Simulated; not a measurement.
**Run report: Sr₃Ti₂O₇, geometry relaxation (part 1 of 2)**

- system: Sr₃Ti₂O₇ (I4/mmm, 12 atoms in the cell)
- method: DFT PBE+U, scalar-relativistic, plane waves, PAW, Ueff = 4 eV on Ti d, no spin polarisation

The structure derives from a Materials Project entry. It belongs to a series of runs on one base structure; here: Eu -> Sr on all its sites, cell and atoms relaxed.

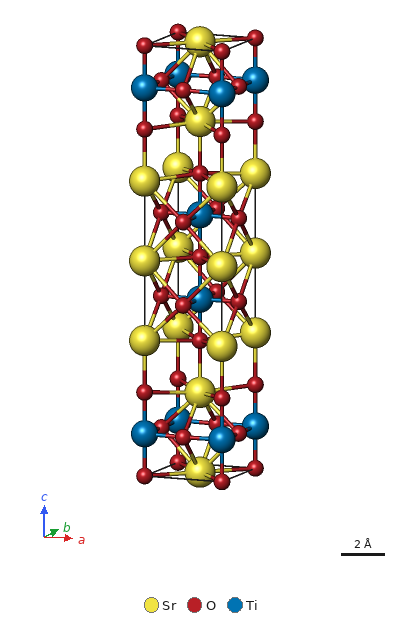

Fig. 1: The starting structure (ball-and-stick view of the cell 2 times as large as that of the calculation, set on its symmetry axes, seen slightly off an axis). An atom can appear more than once, as a periodic image.

Input:
```yaml
crystal:
  lattice:
    - [-1.9640145932, 1.9640145932, 10.1915207157]
    - [1.9640145932, -1.9640145932, 10.1915207157]
    - [1.9640145932, 1.9640145932, -10.1915207157]
  atoms:
    - { symbol: Sr, position: [0.3148486485, 0.3148486485, 0.0] }
    - { symbol: Sr, position: [0.6851513515, 0.6851513515, 0.0] }
    - { symbol: Sr, position: [0.5, 0.5, 0.0] }
    - { symbol: O, position: [0.5967963347, 0.0967963347, 0.5] }
    - { symbol: O, position: [0.4032036653, 0.9032036653, 0.5] }
    - { symbol: O, position: [0.0967963347, 0.5967963347, 0.5] }
    - { symbol: O, position: [0.9032036653, 0.4032036653, 0.5] }
    - { symbol: O, position: [0.1942614049, 0.1942614049, 0.0] }
    - { symbol: O, position: [0.8057385951, 0.8057385951, 0.0] }
    - { symbol: O, position: [0.0, 0.0, 0.0] }
    - { symbol: Ti, position: [0.0980354875, 0.0980354875, 0.0] }
    - { symbol: Ti, position: [0.9019645125, 0.9019645125, 0.0] }
basis:
  ecutwfc: 420
kpoints:
  mp_grid: { grid: [10, 10, 10] }
hamiltonian:
  xc: pbe
  hubbard: { sites: [{ species: Ti, l: d, u_eff: 4.0 }] }
scf:
  occupations: { method: gaussian, width: 0.02 }
output:
  forces: true
  stress: true
  eigenvalues: true
relax:
  adjacent_minimum: "off"
  f_tol: 0.01
  max_steps: 50
  cell: { stress_tol: 0.1 }
```

Launched with:
```bash
dft run input.yaml --threads 8 --pin off --max-ram 14336MiB --backend cpu --events-out ev --progress --plain --runs-dir out
```

Log:
```
basis.fft_grid_basis auto: the FFT boxes are laid along the combinations [[1, 0, 1], [0, 1, 1], [0, 0, 1]] of the cell's own vectors, 3.928, 3.928 and 10.563 Å long. The dense box has 27×27×72 points. Along the cell's own vectors, as sized, it would have 72×72×72, 7.11 times as many. Of the 16 symmetry operations that the crystal satisfies within crystal.symmetry.tolerance (time reversal apart; of a slab, those that keep its plane) the dense box along the cell's own vectors carries 16, and the one as laid loses 12 of those. basis.fft_grid_basis: typed keeps the cell's own vectors: state it where this run's energies or levels are differenced outside the engine with another run's, or held beside a run that keeps those vectors.
Sr: projections on atomic orbitals take those of the free atom [Ar 3d10] 4s2 4p6 5s2, of charge +0.00 (hamiltonian.pseudopotentials.projection_atoms); the dataset's partial waves leave at most 2.8e-6 of an orbital's norm unspanned inside its sphere
O: projections on atomic orbitals take those of the free atom [He] 2s2 2p4, of charge +0.00 (hamiltonian.pseudopotentials.projection_atoms); the dataset's partial waves leave at most 1.9e-8 of an orbital's norm unspanned inside its sphere
Ti: projections on atomic orbitals take those of the free atom [Ne] 3s2 3p6 3d2 4s2, of charge +0.00 (hamiltonian.pseudopotentials.projection_atoms); the dataset's partial waves leave at most 4.1e-7 of an orbital's norm unspanned inside its sphere
Engine: dft, aarch64-unknown-linux-gnu
Pseudopotentials: kind: paw
Pseudopotential: Sr, paw, valence charge 10, recommended cutoff 420 eV (normal), Sr.paw
Pseudopotential: O, paw, valence charge 6, recommended cutoff 420 eV (normal), O.paw
Pseudopotential: Ti, paw, valence charge 12, recommended cutoff 420 eV (normal), Ti.paw
Functional definition: PBE
  parameter kappa = 0.804
  parameter beta = 0.06672455060314922
  exchange = pbe_x(kappa = kappa, mu = beta*pi^2/3)
  correlation = pbe_c(beta = beta)
Crystal: 12 atoms, lattice volume = 157.249 Å³
Basis set: ecut = 420 eV, 3071 PW (Γ), FFT grids on a1+a3, a2+a3, a3, exchange–correlation on 54×54×144 points (8 copies of the dense FFT grid, shifted against one another)
Bands: 60, of which v1, the nominal top of the filled ones, is band 48 counted from 1 (47 counted from 0)
Symmetry: 16 space group operations
Space group: I4/mmm (ITA 139), of the structure as read, at distance tolerance 5.4e-5 Å
k-points: 102 of 1000
Non-local potential: Sr, projectors of the file, l = 0: 3, l = 1: 2, l = 2: 2
Non-local potential: O, projectors of the file, l = 0: 2, l = 1: 2, l = 2: 1
Non-local potential: Ti, projectors of the file, l = 0: 3, l = 1: 2, l = 2: 3, l = 3: 1
PAW form: soft (Blöchl's): semilocal exchange-correlation on the pseudo side does not see the compensation charge
PAW one-centre angular grid: Sr, 110 points (default); XC on 64 Gauss nodes
PAW one-centre angular grid: O, 110 points (default); XC on 64 Gauss nodes
PAW one-centre angular grid: Ti, 590 points (default); XC on 64 Gauss nodes
Initial density: superposition of atomic densities (chi_scale 0.1, normalization cell, long waves of neutral atoms under a Hubbard term (reshape's long-wave potential 0.79 eV rms, cloud 2.61 Å wide))
Initial wavefunctions: pseudopotential atomic-orbital guess
Functional: x = pbe(κ = 0.804, μ = 0.2195149727645171), c = pbe(β = 0.06672455060314922)
SCF iter   1: F=—  HF=-19618.338554 eV  |F-HF|=—  |Δ(HF+E_count)|=         —  Δρ=6.01e-2  dr2=7.41e0  ethr=3.10e-3  ⟨swp⟩=9.1  Hψ=30796  notcnv=0  defer=3
preconditioner: auto → Resta (q_TF=auto, 2.513 Å⁻¹)  ε∞=4.5  [insulator: Δε(μ)=3.419 eV  Ē_g=13.694 eV  σ=0.020 eV  W_gap=1.00  n_scr=44 (ndim 8)  ℏωp=25.5 eV  f_vac=0.000  D(μ)=0.00/eV (n_scr^D=0)  ε∞_Penn≈4.5]
SCF iter   2: F=—  HF=-19616.941015 eV  |F-HF|=—  |Δ(HF+E_count)|=    1.40e0  Δρ=3.12e-2  dr2=1.34e0  ethr=3.10e-3  ⟨swp⟩=3.6  Hψ=12875  notcnv=0  defer=620
SCF iter   3: F=—  HF=-19616.852135 eV  |F-HF|=—  |Δ(HF+E_count)|=   8.89e-2  Δρ=1.49e-2  dr2=3.73e-1  ethr=1.40e-3  ⟨swp⟩=2.6  Hψ=9345  notcnv=0  defer=620
SCF iter   4: F=—  HF=-19616.859992 eV  |F-HF|=—  |Δ(HF+E_count)|=   7.86e-3  Δρ=6.98e-3  dr2=6.42e-2  ethr=3.89e-4  ⟨swp⟩=3.4  Hψ=11536  notcnv=0  defer=592
SCF iter   5: F=—  HF=-19616.874818 eV  |F-HF|=—  |Δ(HF+E_count)|=   1.48e-2  Δρ=2.21e-3  dr2=7.88e-3  ethr=6.68e-5  ⟨swp⟩=2.7  Hψ=8816  notcnv=0  defer=582
SCF iter   6: F=—  HF=-19616.879179 eV  |F-HF|=—  |Δ(HF+E_count)|=   4.36e-3  Δρ=1.73e-3  dr2=4.21e-3  ethr=8.21e-6  ⟨swp⟩=2.0  Hψ=9593  notcnv=0  defer=582
SCF iter   7: F=—  HF=-19616.878999 eV  |F-HF|=—  |Δ(HF+E_count)|=   1.80e-4  Δρ=2.95e-4  dr2=1.71e-4  ethr=4.38e-6  ⟨swp⟩=2.0  Hψ=8492  notcnv=0  defer=582
SCF iter   8: F=—  HF=-19616.879301 eV  |F-HF|=—  |Δ(HF+E_count)|=   3.02e-4  Δρ=1.99e-4  dr2=5.58e-5  ethr=1.78e-7  ⟨swp⟩=2.0  Hψ=9076  notcnv=0  defer=582
SCF iter   9: F=—  HF=-19616.879303 eV  |F-HF|=—  |Δ(HF+E_count)|=   2.68e-6  Δρ=8.48e-5  dr2=1.07e-5  ethr=5.81e-8  ⟨swp⟩=2.0  Hψ=9281  notcnv=0  defer=582
SCF iter  10: F=—  HF=-19616.879305 eV  |F-HF|=—  |Δ(HF+E_count)|=   1.81e-6  Δρ=2.42e-5  dr2=9.17e-7  ethr=1.11e-8  ⟨swp⟩=2.0  Hψ=8853  notcnv=0  defer=582
SCF iter  11: F=-19616.879306 eV  HF=-19616.879306 eV  |F-HF|=1.54e-8  |Δ(HF+E_count)|=   7.28e-7  Δρ=7.81e-6  dr2=8.14e-8  ethr=1.04e-10  ⟨swp⟩=15.7  Hψ=36054  notcnv=0
SCF 1 converged in 11 iterations: F = -19616.879306 eV  dr2 = 8.14e-8
  greatest PAW one-centre occupation: 0.999 electrons in one spin orbital (limit 2), on the Ti atom at site 11 (counted from 0), in its partial waves of l = 0
relax step   1: F+E_penalty+E_count = -19616.87930575 eV  Δ(F+E_penalty+E_count) = +0.000e0 eV  max|allowed force component| = 9.252e-2 eV/Å  Δτ_max = 0.0000 Å  P = +2.004 GPa  Ω = 157.249 Å³  (11 SCF iters, dr2 threshold 1.00e-7 eV, accepted)
Crystal: 12 atoms, lattice volume = 159.764 Å³
Basis set: ecut = 420 eV, 3119 PW (Γ), FFT grids on a1+a3, a2+a3, a3, exchange–correlation on 54×54×144 points (8 copies of the dense FFT grid, shifted against one another)
Initial density: handed on by an earlier stage of this run
Initial wavefunctions: those handed on with the density
iter 1 solved again at ethr=7.04e-6 eV; its pass at ethr=3.10e-3 eV (dr2=6.76e-3 eV) is discarded
SCF iter   1: F=—  HF=-19616.882782 eV  |F-HF|=—  |Δ(HF+E_count)|=         —  Δρ=2.30e-3  dr2=7.12e-3  ethr=7.04e-6  ⟨swp⟩=3.3  Hψ=32230  notcnv=0
preconditioner: auto → Resta (q_TF=auto, 2.506 Å⁻¹)  ε∞=5.0  [insulator: Δε(μ)=2.395 eV  Ē_g=12.600 eV  σ=0.020 eV  W_gap=1.00  n_scr=44 (ndim 8)  ℏωp=25.3 eV  f_vac=0.018  D(μ)=0.00/eV (n_scr^D=0)  ε∞_Penn≈5.0]
SCF iter   2: F=—  HF=-19616.881924 eV  |F-HF|=—  |Δ(HF+E_count)|=   8.58e-4  Δρ=1.17e-3  dr2=1.65e-3  ethr=7.04e-6  ⟨swp⟩=2.4  Hψ=10068  notcnv=0
SCF iter   3: F=—  HF=-19616.881781 eV  |F-HF|=—  |Δ(HF+E_count)|=   1.42e-4  Δρ=5.81e-4  dr2=4.36e-4  ethr=1.72e-6  ⟨swp⟩=2.0  Hψ=9444  notcnv=0
SCF iter   4: F=—  HF=-19616.881809 eV  |F-HF|=—  |Δ(HF+E_count)|=   2.81e-5  Δρ=1.85e-4  dr2=4.74e-5  ethr=4.54e-7  ⟨swp⟩=2.6  Hψ=10162  notcnv=0
SCF iter   5: F=—  HF=-19616.881824 eV  |F-HF|=—  |Δ(HF+E_count)|=   1.45e-5  Δρ=7.13e-5  dr2=7.45e-6  ethr=4.94e-8  ⟨swp⟩=3.0  Hψ=10884  notcnv=0
SCF iter   6: F=-19616.881825 eV  HF=-19616.881825 eV  |F-HF|=2.03e-7  |Δ(HF+E_count)|=   8.49e-7  Δρ=1.97e-5  dr2=6.97e-7  ethr=1.25e-9  ⟨swp⟩=5.7  Hψ=29813  notcnv=0
SCF 2 converged in 6 iterations: F = -19616.881825 eV  dr2 = 6.97e-7
relax step   2: F+E_penalty+E_count = -19616.88182470 eV  Δ(F+E_penalty+E_count) = -2.519e-3 eV  max|allowed force component| = 1.602e-1 eV/Å  Δτ_max = 0.0175 Å  P = -0.291 GPa  Ω = 159.764 Å³  energy of the carried Pulay correction = -8.038e-3 eV  (6 SCF iters, dr2 threshold 1.20e-6 eV, accepted)
Crystal: 12 atoms, lattice volume = 159.410 Å³
iter 1 solved again at ethr=4.32e-6 eV; its pass at ethr=3.10e-3 eV (dr2=4.15e-3 eV) is discarded
SCF iter   1: F=—  HF=-19616.886005 eV  |F-HF|=—  |Δ(HF+E_count)|=         —  Δρ=1.46e-3  dr2=5.16e-3  ethr=4.32e-6  ⟨swp⟩=3.1  Hψ=31503  notcnv=0  defer=2
preconditioner: auto → Resta (q_TF=auto, 2.507 Å⁻¹)  ε∞=5.0  [insulator: Δε(μ)=2.382 eV  Ē_g=12.619 eV  σ=0.020 eV  W_gap=1.00  n_scr=44 (ndim 8)  ℏωp=25.3 eV  f_vac=0.017  D(μ)=0.00/eV (n_scr^D=0)  ε∞_Penn≈5.0]
SCF iter   2: F=—  HF=-19616.884975 eV  |F-HF|=—  |Δ(HF+E_count)|=   1.03e-3  Δρ=7.61e-4  dr2=9.65e-4  ethr=4.32e-6  ⟨swp⟩=2.0  Hψ=10015  notcnv=0
SCF iter   3: F=—  HF=-19616.884763 eV  |F-HF|=—  |Δ(HF+E_count)|=   2.12e-4  Δρ=4.09e-4  dr2=3.45e-4  ethr=1.01e-6  ⟨swp⟩=2.0  Hψ=9427  notcnv=0
SCF iter   4: F=—  HF=-19616.884698 eV  |F-HF|=—  |Δ(HF+E_count)|=   6.56e-5  Δρ=1.11e-4  dr2=1.90e-5  ethr=3.60e-7  ⟨swp⟩=2.0  Hψ=8867  notcnv=0
SCF iter   5: F=—  HF=-19616.884698 eV  |F-HF|=—  |Δ(HF+E_count)|=   3.38e-9  Δρ=8.52e-5  dr2=9.95e-6  ethr=1.98e-8  ⟨swp⟩=2.0  Hψ=9844  notcnv=0
SCF iter   6: F=-19616.884696 eV  HF=-19616.884696 eV  |F-HF|=1.20e-7  |Δ(HF+E_count)|=   1.77e-6  Δρ=1.72e-5  dr2=3.22e-7  ethr=1.25e-9  ⟨swp⟩=5.9  Hψ=28996  notcnv=0
SCF 3 converged in 6 iterations: F = -19616.884696 eV  dr2 = 3.22e-7
relax step   3: F+E_penalty+E_count = -19616.88469600 eV  Δ(F+E_penalty+E_count) = -2.871e-3 eV  max|allowed force component| = 1.013e-1 eV/Å  Δτ_max = 0.0149 Å  P = -0.089 GPa  Ω = 159.410 Å³  energy of the carried Pulay correction = -6.913e-3 eV  (6 SCF iters, dr2 threshold 1.20e-6 eV, accepted)
Crystal: 12 atoms, lattice volume = 159.294 Å³
iter 1 solved again at ethr=1.38e-6 eV; its pass at ethr=3.10e-3 eV (dr2=1.33e-3 eV) is discarded
SCF iter   1: F=—  HF=-19616.886453 eV  |F-HF|=—  |Δ(HF+E_count)|=         —  Δρ=6.98e-4  dr2=1.55e-3  ethr=1.38e-6  ⟨swp⟩=3.1  Hψ=24440  notcnv=0  defer=1
preconditioner: auto → Resta (q_TF=auto, 2.507 Å⁻¹)  ε∞=5.0  [insulator: Δε(μ)=2.419 eV  Ē_g=12.627 eV  σ=0.020 eV  W_gap=1.00  n_scr=44 (ndim 8)  ℏωp=25.3 eV  f_vac=0.016  D(μ)=0.00/eV (n_scr^D=0)  ε∞_Penn≈5.0]
SCF iter   2: F=—  HF=-19616.886171 eV  |F-HF|=—  |Δ(HF+E_count)|=   2.81e-4  Δρ=3.71e-4  dr2=2.81e-4  ethr=1.38e-6  ⟨swp⟩=2.0  Hψ=8423  notcnv=0
SCF iter   3: F=—  HF=-19616.886106 eV  |F-HF|=—  |Δ(HF+E_count)|=   6.53e-5  Δρ=1.77e-4  dr2=8.59e-5  ethr=2.92e-7  ⟨swp⟩=2.0  Hψ=9274  notcnv=0
SCF iter   4: F=—  HF=-19616.886087 eV  |F-HF|=—  |Δ(HF+E_count)|=   1.87e-5  Δρ=5.26e-5  dr2=4.09e-6  ethr=8.94e-8  ⟨swp⟩=2.0  Hψ=9060  notcnv=0
SCF iter   5: F=—  HF=-19616.886087 eV  |F-HF|=—  |Δ(HF+E_count)|=   1.54e-8  Δρ=4.19e-5  dr2=2.34e-6  ethr=6.67e-10  ⟨swp⟩=8.7  Hψ=29293  notcnv=0
SCF iter   6: F=-19616.886087 eV  HF=-19616.886087 eV  |F-HF|=3.42e-10  |Δ(HF+E_count)|=   4.27e-7  Δρ=7.07e-6  dr2=8.52e-8  ethr=6.67e-10  ⟨swp⟩=3.0  Hψ=24328  notcnv=0
SCF 4 converged in 6 iterations: F = -19616.886087 eV  dr2 = 8.52e-8
relax step   4: F+E_penalty+E_count = -19616.88608683 eV  Δ(F+E_penalty+E_count) = -1.391e-3 eV  max|allowed force component| = 2.138e-2 eV/Å  Δτ_max = 0.0079 Å  P = +0.042 GPa  Ω = 159.294 Å³  energy of the carried Pulay correction = -6.545e-3 eV  (6 SCF iters, dr2 threshold 6.41e-7 eV, accepted)
Crystal: 12 atoms, lattice volume = 159.303 Å³
iter 1 solved again at ethr=7.35e-8 eV; its pass at ethr=3.10e-3 eV (dr2=7.06e-5 eV) is discarded
SCF iter   1: F=—  HF=-19616.886114 eV  |F-HF|=—  |Δ(HF+E_count)|=         —  Δρ=1.11e-4  dr2=7.34e-5  ethr=7.35e-8  ⟨swp⟩=2.0  Hψ=22623  notcnv=0
preconditioner: auto → Resta (q_TF=auto, 2.507 Å⁻¹)  ε∞=5.0  [insulator: Δε(μ)=2.410 eV  Ē_g=12.623 eV  σ=0.020 eV  W_gap=1.00  n_scr=44 (ndim 8)  ℏωp=25.3 eV  f_vac=0.017  D(μ)=0.00/eV (n_scr^D=0)  ε∞_Penn≈5.0]
SCF iter   2: F=—  HF=-19616.886104 eV  |F-HF|=—  |Δ(HF+E_count)|=   1.03e-5  Δρ=6.16e-5  dr2=1.36e-5  ethr=7.35e-8  ⟨swp⟩=2.1  Hψ=6935  notcnv=0
SCF iter   3: F=—  HF=-19616.886102 eV  |F-HF|=—  |Δ(HF+E_count)|=   2.02e-6  Δρ=3.98e-5  dr2=4.35e-6  ethr=1.42e-8  ⟨swp⟩=2.0  Hψ=9295  notcnv=0
SCF iter   4: F=—  HF=-19616.886101 eV  |F-HF|=—  |Δ(HF+E_count)|=   8.36e-7  Δρ=1.27e-5  dr2=2.86e-7  ethr=4.53e-9  ⟨swp⟩=2.0  Hψ=7779  notcnv=0
SCF iter   5: F=—  HF=-19616.886101 eV  |F-HF|=—  |Δ(HF+E_count)|=   2.64e-8  Δρ=6.46e-6  dr2=5.99e-8  ethr=2.98e-10  ⟨swp⟩=2.3  Hψ=9116  notcnv=0
SCF iter   6: F=-19616.886101 eV  HF=-19616.886101 eV  |F-HF|=1.62e-9  |Δ(HF+E_count)|=   1.52e-9  Δρ=2.67e-6  dr2=1.12e-8  ethr=2.98e-11  ⟨swp⟩=6.6  Hψ=23157  notcnv=0
SCF 5 converged in 6 iterations: F = -19616.886101 eV  dr2 = 1.12e-8
relax step   5: F+E_penalty+E_count = -19616.88610092 eV  Δ(F+E_penalty+E_count) = -1.409e-5 eV  max|allowed force component| = 9.376e-3 eV/Å  Δτ_max = 0.0011 Å  P = +0.014 GPa  Ω = 159.303 Å³  energy of the carried Pulay correction = -6.574e-3 eV  (6 SCF iters, dr2 threshold 2.86e-8 eV, accepted)
Initial wavefunctions: pseudopotential atomic-orbital guess (no wavefunctions were taken with the density)
iter 1 solved again at ethr=1.03e-6 eV; its pass at ethr=3.10e-3 eV (dr2=9.89e-4 eV) is discarded
SCF iter   1: F=—  HF=-19616.893058 eV  |F-HF|=—  |Δ(HF+E_count)|=         —  Δρ=1.28e-4  dr2=2.71e-6  ethr=1.03e-6  ⟨swp⟩=4.0  Hψ=45635  notcnv=0
eigensolver tolerance schedule: the retry pair's looser diagonalisation over-reported the residual by 363.53 of it (diagonalisation noise at 0.14 of the residual, at the tolerance the schedule requests for it); recorded, not acted on — ethr = c·dr2/N_el stays at c = 1.0e-1
preconditioner: auto → Resta (q_TF=auto, 2.507 Å⁻¹)  ε∞=5.0  [insulator: Δε(μ)=2.408 eV  Ē_g=12.623 eV  σ=0.020 eV  W_gap=1.00  n_scr=44 (ndim 8)  ℏωp=25.3 eV  f_vac=0.017  D(μ)=0.00/eV (n_scr^D=0)  ε∞_Penn≈5.0]
SCF iter   2: F=—  HF=-19616.893142 eV  |F-HF|=—  |Δ(HF+E_count)|=   8.39e-5  Δρ=6.28e-5  dr2=9.77e-7  ethr=2.83e-9  ⟨swp⟩=2.6  Hψ=10603  notcnv=0
SCF iter   3: F=—  HF=-19616.893167 eV  |F-HF|=—  |Δ(HF+E_count)|=   2.54e-5  Δρ=2.79e-5  dr2=1.76e-7  ethr=1.02e-9  ⟨swp⟩=2.1  Hψ=8143  notcnv=0
SCF iter   4: F=—  HF=-19616.893172 eV  |F-HF|=—  |Δ(HF+E_count)|=   5.16e-6  Δρ=2.85e-6  dr2=2.97e-9  ethr=1.83e-10  ⟨swp⟩=2.0  Hψ=9968  notcnv=0
SCF iter   5: F=—  HF=-19616.893172 eV  |F-HF|=—  |Δ(HF+E_count)|=   2.21e-8  Δρ=5.83e-7  dr2=4.87e-10  ethr=1.00e-12  ⟨swp⟩=6.6  Hψ=25323  notcnv=0
SCF iter   6: F=-19616.893172 eV  HF=-19616.893172 eV  |F-HF|=1.75e-10  |Δ(HF+E_count)|=  7.79e-10  Δρ=4.46e-7  dr2=3.28e-10  ethr=1.00e-12  ⟨swp⟩=5.0  Hψ=20472  notcnv=0
SCF 6 converged in 6 iterations: F = -19616.893172 eV  dr2 = 3.28e-10
relax step   6: F+E_penalty+E_count = -19616.89317225 eV  Δ(F+E_penalty+E_count) = -7.071e-3 eV  max|allowed force component| = 9.374e-3 eV/Å  Δτ_max = 0.0000 Å  P = +0.092 GPa  Ω = 159.303 Å³  stress off target by 1.33e-1 GPa  SCF on the basis re-selected at this cell (its energy is not comparable with the rows above)  (6 SCF iters)
basis re-selected at this cell: Δ(F+E_penalty+E_count) = -7.071e-3 eV, ΔP = +0.078 GPa vs the last step (what re-selecting the basis moved, of the pressure what is left beyond the Pulay correction that the steps carried, after the strain that the cell walked since its last selection, with what the two solves' SCF thresholds leave and, on support functions, any second-order correction that the steps lacked; it is no measure of the basis error at this ecutwfc). This SCF's stress stands 1.33e-1 GPa from its target on what of the cell is left free (relax.cell.stress_tol is 1.00e-1 GPa) and its largest allowed force component is 9.37e-3 eV/Å (relax.f_tol is 1.00e-2 eV/Å): not within both, so this SCF does not close the relaxation
Crystal: 12 atoms, lattice volume = 159.408 Å³
iter 1 solved again at ethr=1.30e-8 eV; its pass at ethr=3.10e-3 eV (dr2=1.25e-5 eV) is discarded
SCF iter   1: F=—  HF=-19616.892875 eV  |F-HF|=—  |Δ(HF+E_count)|=         —  Δρ=9.04e-5  dr2=1.18e-5  ethr=1.30e-8  ⟨swp⟩=2.3  Hψ=26453  notcnv=0
preconditioner: auto → Resta (q_TF=auto, 2.507 Å⁻¹)  ε∞=5.0  [insulator: Δε(μ)=2.406 eV  Ē_g=12.617 eV  σ=0.020 eV  W_gap=1.00  n_scr=44 (ndim 8)  ℏωp=25.3 eV  f_vac=0.017  D(μ)=0.00/eV (n_scr^D=0)  ε∞_Penn≈5.0]
SCF iter   2: F=—  HF=-19616.892873 eV  |F-HF|=—  |Δ(HF+E_count)|=   2.09e-6  Δρ=4.03e-5  dr2=2.90e-6  ethr=1.23e-8  ⟨swp⟩=2.0  Hψ=9894  notcnv=0
SCF iter   3: F=—  HF=-19616.892872 eV  |F-HF|=—  |Δ(HF+E_count)|=   3.37e-7  Δρ=1.91e-5  dr2=7.09e-7  ethr=3.02e-9  ⟨swp⟩=2.7  Hψ=10103  notcnv=0
SCF iter   4: F=—  HF=-19616.892872 eV  |F-HF|=—  |Δ(HF+E_count)|=   5.79e-8  Δρ=9.99e-6  dr2=2.25e-7  ethr=7.39e-10  ⟨swp⟩=2.1  Hψ=9432  notcnv=0
SCF iter   5: F=-19616.892872 eV  HF=-19616.892872 eV  |F-HF|=1.07e-8  |Δ(HF+E_count)|=   1.88e-8  Δρ=3.90e-6  dr2=2.96e-8  ethr=4.62e-11  ⟨swp⟩=3.3  Hψ=24754  notcnv=0
SCF 7 converged in 5 iterations: F = -19616.892872 eV  dr2 = 2.96e-8
relax step   7: F+E_penalty+E_count = -19616.89287216 eV  Δ(F+E_penalty+E_count) = +3.001e-4 eV  max|allowed force component| = 2.912e-3 eV/Å  Δτ_max = 0.0005 Å  P = -0.012 GPa  Ω = 159.408 Å³  energy of the carried Pulay correction = -3.354e-4 eV  (5 SCF iters, dr2 threshold 4.43e-8 eV, accepted)
iter 1 solved again at ethr=1.04e-6 eV; its pass at ethr=3.10e-3 eV (dr2=1.00e-3 eV) is discarded
SCF iter   1: F=—  HF=-19616.893237 eV  |F-HF|=—  |Δ(HF+E_count)|=         —  Δρ=7.66e-6  dr2=7.97e-8  ethr=1.04e-6  ⟨swp⟩=4.0  Hψ=45626  notcnv=0
eigensolver tolerance schedule: the retry pair's looser diagonalisation over-reported the residual by 12565.53 of it (diagonalisation noise at an unbounded share of the residual, at the tolerance the schedule requests for it); recorded, not acted on — ethr = c·dr2/N_el stays at c = 1.0e-1
preconditioner: auto → Resta (q_TF=auto, 2.507 Å⁻¹)  ε∞=5.0  [insulator: Δε(μ)=2.406 eV  Ē_g=12.618 eV  σ=0.020 eV  W_gap=1.00  n_scr=44 (ndim 8)  ℏωp=25.3 eV  f_vac=0.017  D(μ)=0.00/eV (n_scr^D=0)  ε∞_Penn≈5.0]
SCF iter   2: F=—  HF=-19616.893235 eV  |F-HF|=—  |Δ(HF+E_count)|=   2.01e-6  Δρ=4.76e-6  dr2=2.27e-8  ethr=8.30e-11  ⟨swp⟩=4.0  Hψ=16744  notcnv=0
SCF iter   3: F=—  HF=-19616.893235 eV  |F-HF|=—  |Δ(HF+E_count)|=   1.13e-9  Δρ=2.08e-6  dr2=5.94e-9  ethr=2.37e-11  ⟨swp⟩=2.0  Hψ=8733  notcnv=0
SCF iter   4: F=—  HF=-19616.893235 eV  |F-HF|=—  |Δ(HF+E_count)|=   2.18e-9  Δρ=9.65e-7  dr2=1.82e-9  ethr=6.18e-12  ⟨swp⟩=2.5  Hψ=9737  notcnv=0
SCF iter   5: F=-19616.893235 eV  HF=-19616.893235 eV  |F-HF|=6.55e-11  |Δ(HF+E_count)|=  8.51e-10  Δρ=4.37e-7  dr2=4.32e-10  ethr=1.00e-12  ⟨swp⟩=4.0  Hψ=25610  notcnv=0
SCF 8 converged in 5 iterations: F = -19616.893235 eV  dr2 = 4.32e-10
relax step   8: F+E_penalty+E_count = -19616.89323476 eV  Δ(F+E_penalty+E_count) = -3.626e-4 eV  max|allowed force component| = 2.945e-3 eV/Å  Δτ_max = 0.0000 Å  P = -0.010 GPa  Ω = 159.408 Å³  stress off target by 2.27e-2 GPa  SCF on the basis re-selected at this cell (its energy is not comparable with the rows above)  (5 SCF iters)
```

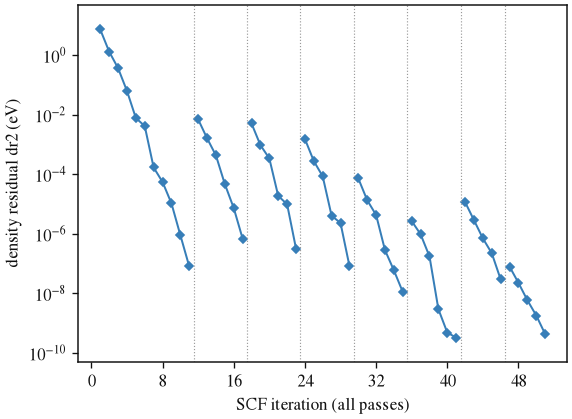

Fig. 2: Convergence of the self-consistent field: density residual dr2 against the SCF iteration. The dotted lines part the SCF passes of the relaxation: geometry steps, rejected trials and re-solves on a re-selected basis. The 8 passes take 5 to 11 iterations each, 51 in all.

Time and hardware: the PBE+U cell relaxation behind this (12 atoms in its input) took 76 s of wall time on 8 threads of Arm Neoverse V2, with a peak memory of 1.7 GiB. The host was shared, and the program was a development build.
